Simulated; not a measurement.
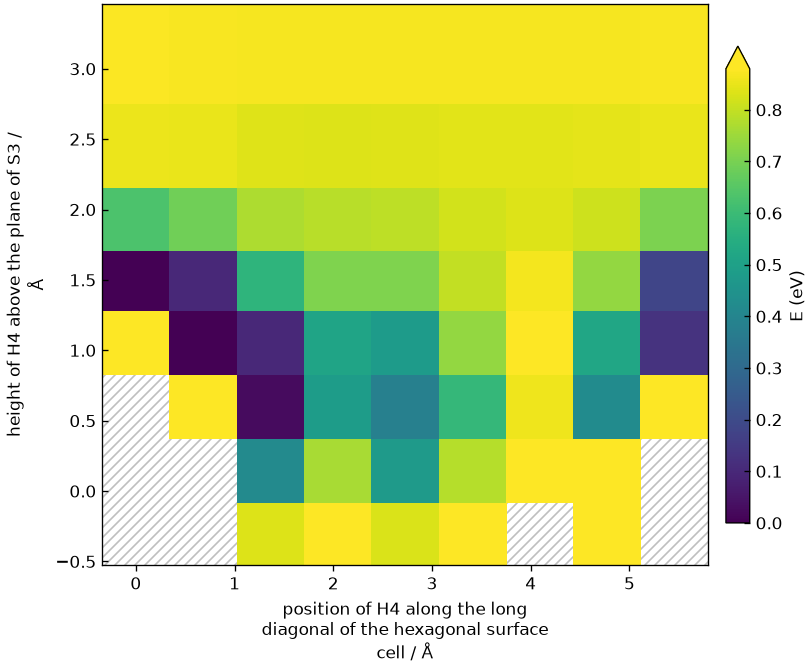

Energy landscape of H on a two-dimensional sheet of PtS₂ (1T type) (3 atoms of substrate and one adsorbate in a 1 × 1 cell). H is moved along a line over the surface and along the normal, above a rigid substrate. Coordinates scanned: (1) position of H4 along the long diagonal of the hexagonal surface cell, from above S3; (2) height of H4 above the plane of S3. The scan uses a 9 × 8 grid. At 8 points there is no value (left out of the scan, as a rule where atoms come close). Points are written as (first, second). All energies are given in eV relative to the lowest grid point. Energies and slopes of some neighbouring points disagree (a jump in structure or state, or too coarse a mesh). These are results of an electronic-structure code, DFT PBE+D3(BJ), scalar-relativistic, plane waves, PAW, not measurements. Settings: cutoff 420 eV, k-mesh 9×9×1, gaussian smearing 0.05 eV, spin-polarised.

Drawn: one coloured cell a grid point, one colour for all values above the top of the scale, hatched blanks where no value was computed. 

> What does the map say about the system?

The lowest grid point is at (0.68 Å, 1.06 Å) [nearest 1 S at 1.26 Å]. Other grid points that lie below all their neighbours: (2.73 Å, 0.61 Å) [nearest 2 S at 1.90 Å] (0.38 eV higher). The highest grid point, (5.45 Å, 0.61 Å) [nearest 1 S at 0.91 Å], lies 5.91 eV above the lowest.

The values on the grid:

```tsv
second ↓, first →	0.00	0.68	1.36	2.04	2.73	3.41	4.09	4.77	5.45
3.11	0.87	0.87	0.87	0.87	0.87	0.87	0.87	0.87	0.87
2.41	0.85	0.85	0.84	0.83	0.84	0.84	0.84	0.84	0.85
1.91	0.63	0.69	0.77	0.78	0.79	0.82	0.83	0.81	0.71
1.51	0.00	0.10	0.57	0.71	0.71	0.80	0.86	0.74	0.18
1.06	1.85	0.00	0.10	0.51	0.48	0.74	0.96	0.52	0.13
0.61	–	5.76	0.03	0.48	0.38	0.59	0.86	0.42	5.91
0.15	–	–	0.42	0.76	0.48	0.78	1.31	0.99	–
−0.30	–	–	0.83	1.05	0.83	4.18	–	4.67	–
```

The input of one point:

```yaml
crystal:
  lattice:
    - [3.5415277692, 0.0, 0.0]
    - [-1.7707638846, 3.0670530163, 0.0]
    - [0.0, 0.0, 19.4835301295]
  atoms:
    - { symbol: S, position: [0.6666666667, 0.3333333333, 0.2053016047] }
    - { symbol: Pt, position: [0.0, 0.0, 0.2690356948] }
    - { symbol: S, position: [0.3333333333, 0.6666666667, 0.3327697849] }
    - { symbol: H, position: [0.4444444444, 0.5555555556, 0.3871747101], spin: 1.0 }
basis:
  ecutwfc: 420
kpoints:
  mp_grid: { grid: [9, 9, 1] }
hamiltonian:
  xc: pbe
  pseudopotentials: { kind: paw, paw: { folder: soft_1 } }
  dispersion: d3bj
scf:
  occupations: { method: gaussian, width: 0.05 }
output:
  forces: true
  eigenvalues: true
  populations: true
magnetization:
  spin_polarized: true
efield:
  axis: 3
  dipole_correction: true
  ramp_width: 0.04
```

Each point was launched as `dft run input.yaml --threads 1 --pin off --max-ram 3072MiB --backend cpu --events-out ev --progress --plain --runs-dir out`. The whole map (64 points run) took 61 min on 1 thread of Arm Neoverse N1, with other jobs on the host.
